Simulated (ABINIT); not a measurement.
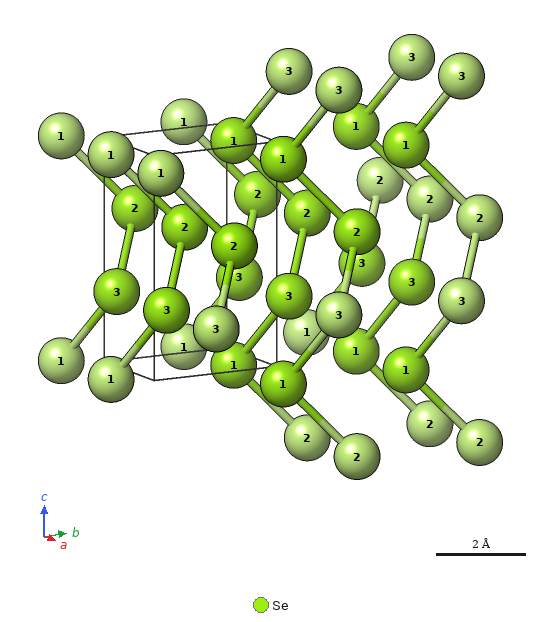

*The input geometry (ball-and-stick view of the cell of the calculation, repeated 2 × 2 × 1, seen slightly off an axis; neighbours outside the cell are drawn fainter; atoms are numbered from 1 in the order of the input).*

# G0W0 calculation, with input and output: Se (part 1 of 3)

Se (P3₁21, 3 atoms in the cell), computed with Kohn-Sham DFT of a periodic cell, PBEsol, PseudoDojo NC SR PBEsol v0.4.1 standard, G0W0, no spin polarisation (ABINIT 10.8.3).

The structure derives from an entry of the Crystallography Open Database.

The input
```
# Datasets
ndtset 4

# Pseudopotentials
pp_dirpath "./"
pseudos "Se.upf"

# Structure
acell 3*1.0 Angstrom
rprim
     4.0268841700     0.0000000000     0.0000000000
    -2.0134420800     3.4873839900     0.0000000000
     0.0000000000     0.0000000000     5.1327357800
ntypat 1
znucl 34
natom 3
typat 1 1 1
chkprim 0
chksymtnons 0
tolsym 1.0e-6
xred
   0.7504055300   0.7504055300            0.0
            0.0   0.2495944700            2/3
   0.2495944700            0.0            1/3

# Plane-wave basis
ecut 43.0
ecutsm 0.5

# k points
kptopt 1
ngkpt 3 3 3
nshiftk 1
shiftk 0.0 0.0 0.0
istwfk *1

# Exchange and correlation
ixc -116133

# Bands and occupations
occopt 1

# SCF cycle
nstep 80
diemac 6.0

# Output
iomode 3
prteig 0
prtebands 0

# Dataset 1: ground state
nband1 24
tolvrs1 1.0e-12
prtden1 1
prtwf1 0

# Dataset 2: empty bands at fixed density
iscf2 -2
getden2 1
nband2 180
nbdbuf2 16
tolwfr2 1.0e-12
nstep2 120
prtden2 0

# Dataset 3: screening
optdriver3 3
getwfk3 2
nband3 164
ecuteps3 5.0
ecutwfn3 26.0
inclvkb3 2
gwcalctyp3 2
nfreqim3 4
nfreqre3 10
freqremax3 30.0 eV

# Dataset 4: self-energy
optdriver4 4
getwfk4 2
nband4 164
ecuteps4 5.0
ecutsigx4 43.0
ecutwfn4 43.0
symsigma4 1
getscr4 3
gwcalctyp4 2
gw_qprange4 0
```

Run on 4 threads of Arm Neoverse V2, 24 GiB of memory available, shared host.

Launched with:
```bash
mpirun --bind-to none -np 4 abinit run.abi > log 2>&1
```

Log
```
.Version 10.8.3 of ABINIT
 DATASET    1 : space group P3_1 2 1 (#152); Bravais hP (primitive hexag.)
================================================================================
 Values of the parameters that define the memory need for DATASET  1.
     intxc =       0    ionmov =       0      iscf =       7    lmnmax =       6
     lnmax =       6     mgfft =      60  mpssoang =       3    mqgrid =    3001
     natom =       3  nloc_mem =       1    nspden =       1   nspinor =       1
    nsppol =       1      nsym =       6    n1xccc =    2501    ntypat =       1
    occopt =       1   xclevel =       2
       mpw =        6580          nfft =      138240          nkpt =           7
================================================================================
================================================================================

 DATASET    2 : space group P3_1 2 1 (#152); Bravais hP (primitive hexag.)
================================================================================
 Values of the parameters that define the memory need for DATASET  2.
     intxc =       0    ionmov =       0      iscf =      -2    lmnmax =       6
     lnmax =       6     mgfft =      60  mpssoang =       3    mqgrid =    3001
     natom =       3  nloc_mem =       1    nspden =       1   nspinor =       1
    nsppol =       1      nsym =       6    n1xccc =    2501    ntypat =       1
    occopt =       1   xclevel =       2
       mpw =        6580          nfft =      138240          nkpt =           7
================================================================================
================================================================================

 DATASET    3 : space group P3_1 2 1 (#152); Bravais hP (primitive hexag.)
================================================================================
 Values of the parameters that define the memory need for DATASET  3.
     intxc =       0    ionmov =       0      iscf =       7    lmnmax =       6
     lnmax =       6     mgfft =      48  mpssoang =       3    mqgrid =    3001
     natom =       3  nloc_mem =       1    nspden =       1   nspinor =       1
    nsppol =       1      nsym =       6    n1xccc =    2501    ntypat =       1
    occopt =       1   xclevel =       2
       mpw =        3089          nfft =       62208          nkpt =           7
================================================================================
================================================================================

 DATASET    4 : space group P3_1 2 1 (#152); Bravais hP (primitive hexag.)
================================================================================
 Values of the parameters that define the memory need for DATASET  4.
     intxc =       0    ionmov =       0      iscf =       7    lmnmax =       6
     lnmax =       6     mgfft =      60  mpssoang =       3    mqgrid =    3001
     natom =       3  nloc_mem =       1    nspden =       1   nspinor =       1
    nsppol =       1      nsym =       6    n1xccc =    2501    ntypat =       1
    occopt =       1   xclevel =       2
       mpw =        6580          nfft =      138240          nkpt =           7
================================================================================
================================================================================

--------------------------------------------------------------------------------
------------- Echo of variables that govern the present computation ------------
--------------------------------------------------------------------------------
 -outvars: echo values of preprocessed input variables --------
            acell      1.8897261259E+00  1.8897261259E+00  1.8897261259E+00 Bohr
              amu      7.89600000E+01
          chkprim           0
      chksymtnons           0
           diemac      6.00000000E+00
             ecut1     4.30000000E+01 Hartree
             ecut2     4.30000000E+01 Hartree
             ecut3     2.60000000E+01 Hartree
             ecut4     4.30000000E+01 Hartree
          ecuteps1     0.00000000E+00 Hartree
          ecuteps2     0.00000000E+00 Hartree
          ecuteps3     5.00000000E+00 Hartree
          ecuteps4     5.00000000E+00 Hartree
         ecutsigx1     0.00000000E+00 Hartree
         ecutsigx2     0.00000000E+00 Hartree
         ecutsigx3     0.00000000E+00 Hartree
         ecutsigx4     4.30000000E+01 Hartree
           ecutsm      5.00000000E-01 Hartree
          ecutwfn1     0.00000000E+00 Hartree
          ecutwfn2     0.00000000E+00 Hartree
          ecutwfn3     2.60000000E+01 Hartree
          ecutwfn4     4.30000000E+01 Hartree
        freqremax1     0.00000000E+00 Hartree
        freqremax2     0.00000000E+00 Hartree
        freqremax3     1.10247967E+00 Hartree
        freqremax4     0.00000000E+00 Hartree
           getden1          0
           getden2          1
           getden3          0
           getden4          0
           getscr1          0
           getscr2          0
           getscr3          0
           getscr4          3
           getwfk1          0
           getwfk2          0
           getwfk3          2
           getwfk4          2
        gwcalctyp1          0
        gwcalctyp2          0
        gwcalctyp3          2
        gwcalctyp4          2
             iscf1          7
             iscf2         -2
             iscf3          7
             iscf4          7
              ixc     -116133
           jdtset        1    2    3    4
         kptrlatt        3    0    0      0    3    0      0    0    3
          kptrlen      2.28291247E+01
            natom           3
            nband1         24
            nband2        180
            nband3        164
            nband4        164
           nbdbuf1          0
           nbdbuf2         16
           nbdbuf3          0
           nbdbuf4          0
           ndtset           4
          nfreqim1         -1
          nfreqim2         -1
          nfreqim3          4
          nfreqim4         -1
          nfreqre1         -1
          nfreqre2         -1
          nfreqre3         10
          nfreqre4         -1
            ngfft1         48      48      60
            ngfft2         48      48      60
            ngfft3         36      36      48
            ngfft4         48      48      60
             nkpt           7
           npweps1          0
           npweps2          0
           npweps3        249
           npweps4        249
          npwsigx1          0
          npwsigx2          0
          npwsigx3          0
          npwsigx4       6545
            nstep1         80
            nstep2        120
            nstep3         80
            nstep4         80
             nsym           6
           ntypat           1
        optdriver1          0
        optdriver2          0
        optdriver3          3
        optdriver4          4
           prtden1          1
           prtden2          0
           prtden3          1
           prtden4          1
        prtebands           0
           prteig           0
            prtwf1          0
            prtwf2          1
            prtwf3          1
            prtwf4          1
            rprim      4.0268841700E+00  0.0000000000E+00  0.0000000000E+00
                      -2.0134420800E+00  3.4873839900E+00  0.0000000000E+00
                       0.0000000000E+00  0.0000000000E+00  5.1327357800E+00
          spgroup         152
           tolsym      1.00000000E-06
           tolvrs1     1.00000000E-12
           tolvrs2     0.00000000E+00
           tolvrs3     0.00000000E+00
           tolvrs4     0.00000000E+00
           tolwfr1     0.00000000E+00
           tolwfr2     1.00000000E-12
           tolwfr3     0.00000000E+00
           tolwfr4     0.00000000E+00
            typat      1  1  1
           xangst      1.5108980787E+00  2.6169522313E+00  0.0000000000E+00
                      -5.0254400883E-01  8.7043175867E-01  3.4218238533E+00
                       1.0050880202E+00  0.0000000000E+00  1.7109119267E+00
            xcart      2.8551835728E+00  4.9453230018E+00  0.0000000000E+00
                      -9.4967054291E-01  1.6448776352E+00  6.4663099339E+00
                       1.8993410905E+00  0.0000000000E+00  3.2331549669E+00
             xred      7.5040553000E-01  7.5040553000E-01  0.0000000000E+00
                      -1.6260045874E-19  2.4959447000E-01  6.6666666667E-01
                       2.4959447000E-01  0.0000000000E+00  3.3333333333E-01
            znucl       34.00000

================================================================================

 chkinp: Checking input parameters for consistency, jdtset=   1.

 chkinp: Checking input parameters for consistency, jdtset=   2.

 chkinp: Checking input parameters for consistency, jdtset=   3.

 chkinp: Checking input parameters for consistency, jdtset=   4.

================================================================================
== DATASET  1 ==================================================================

--- !DatasetInfo
iteration_state: {dtset: 1, }
dimensions: {natom: 3, nkpt: 7, mband: 24, nsppol: 1, nspinor: 1, nspden: 1, mpw: 6580, }
cutoff_energies: {ecut:  43.0, pawecutdg:  -1.0, }
electrons: {nelect:   4.80000000E+01, charge:   0.00000000E+00, occopt:   1.00000000E+00, tsmear:   1.00000000E-02, }
meta: {optdriver: 0, ionmov: 0, optcell: 0, iscf: 7, paral_kgb: 0, }
...

 Real(R)+Recip(G) space primitive vectors, cartesian coordinates (Bohr,Bohr^-1):
 R(1)=  7.6097082  0.0000000  0.0000000  G(1)=  0.1314111  0.0758702  0.0000000
 R(2)= -3.8048541  6.5902006  0.0000000  G(2)=  0.0000000  0.1517404  0.0000000
 R(3)=  0.0000000  0.0000000  9.6994649  G(3)=  0.0000000  0.0000000  0.1030985
 Unit cell volume ucvol=  4.8642335E+02 bohr^3
 Angles (23,13,12)=  9.00000000E+01  9.00000000E+01  1.20000000E+02 degrees

 getcut: wavevector=  0.0000  0.0000  0.0000  ngfft=  48  48  60
         ecut(hartree)=     43.000   => boxcut(ratio)=   2.09558

--- Pseudopotential description ------------------------------------------------
- pspini: atom type   1  psp file is ./Se.upf
  34.00000  16.00000  180301                  znucl, zion, pspdat
12 -116133 2 -1 1198                          pspcod,pspxc,lmax,lloc,mmax
     nproj     2     2     2

   4.20172103E+03                                ecore*ucvol(ha*bohr**3)
--------------------------------------------------------------------------------

================================================================================

--- !BeginCycle
iteration_state: {dtset: 1, }
solver: {iscf: 7, nstep: 80, nline: 4, wfoptalg: 0, }
tolerances: {tolvrs: 1.00E-12, }
...

     iter   Etot(hartree)      deltaE(h)  residm     vres2
 ETOT  1  -357.52701083795    -3.575E+02 1.925E+00 5.378E+02
 ETOT  2  -363.21049772742    -5.683E+00 1.736E-01 7.256E+02
 ETOT  3  -363.30614292887    -9.565E-02 1.737E-03 1.466E+02
 ETOT  4  -363.32155156536    -1.541E-02 2.182E-04 3.457E+01
 ETOT  5  -363.32623244108    -4.681E-03 2.756E-05 1.044E-01
 ETOT  6  -363.32623227563     1.654E-07 1.041E-06 1.318E-01
 ETOT  7  -363.32625050732    -1.823E-05 1.076E-07 8.727E-06
 ETOT  8  -363.32625054240    -3.507E-08 9.951E-09 1.516E-05
 ETOT  9  -363.32625054521    -2.819E-09 1.817E-10 1.536E-07
 ETOT 10  -363.32625054530    -8.703E-11 3.269E-11 1.358E-08
 ETOT 11  -363.32625054531    -5.514E-12 9.994E-13 3.569E-10
 ETOT 12  -363.32625054531     2.160E-12 2.985E-13 3.085E-11
 ETOT 13  -363.32625054531    -4.491E-12 8.806E-15 1.031E-12
 ETOT 14  -363.32625054531     2.842E-13 3.553E-15 9.871E-14

 At SCF step   14       vres2   =  9.87E-14 < tolvrs=  1.00E-12 =>converged.
```
